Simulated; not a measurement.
# Lu on the In site in ZnIn₂S₄: how the atoms around it move

Lu on the In site in ZnIn₂S₄, a crystal with space group Fd3̄m: neutral, in a supercell of 56 atoms. The atoms were relaxed with PBEsol.

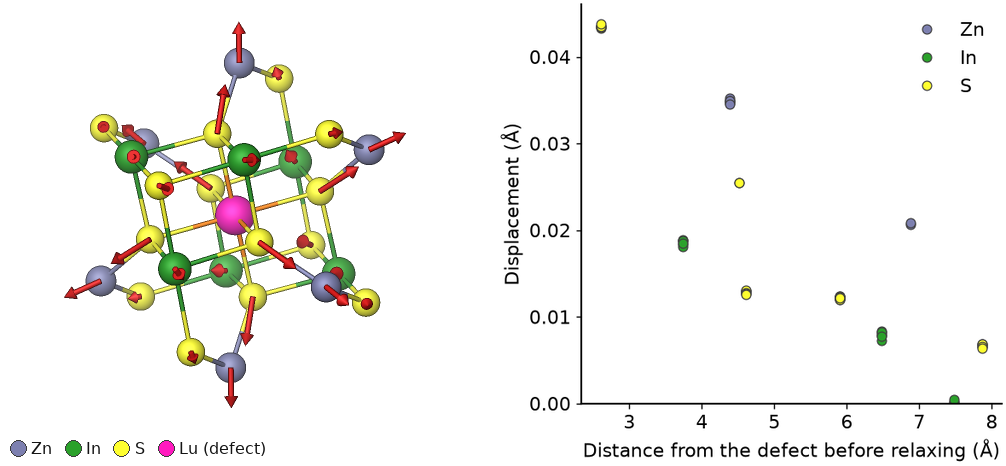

Left: the surroundings of the defect before relaxing, with arrows 34 times as long as the displacements. Right: how far each other atom moves.

The nearest neighbours of the Lu atom are six S. Their distance from it grows from 2.61 to 2.64 Å on average. The largest displacement of another atom is 0.04 Å; beyond 5.3 Å, half the shortest distance between a defect and its periodic image, no atom moves by more than 0.03 Å.

The run (relaxation of atoms, PBEsol, LuZn8In15S32, 56 atoms, k-mesh 1×1×1, cutoff 420 eV) took 72 s on 4 threads of Arm Neoverse V2, shared host.
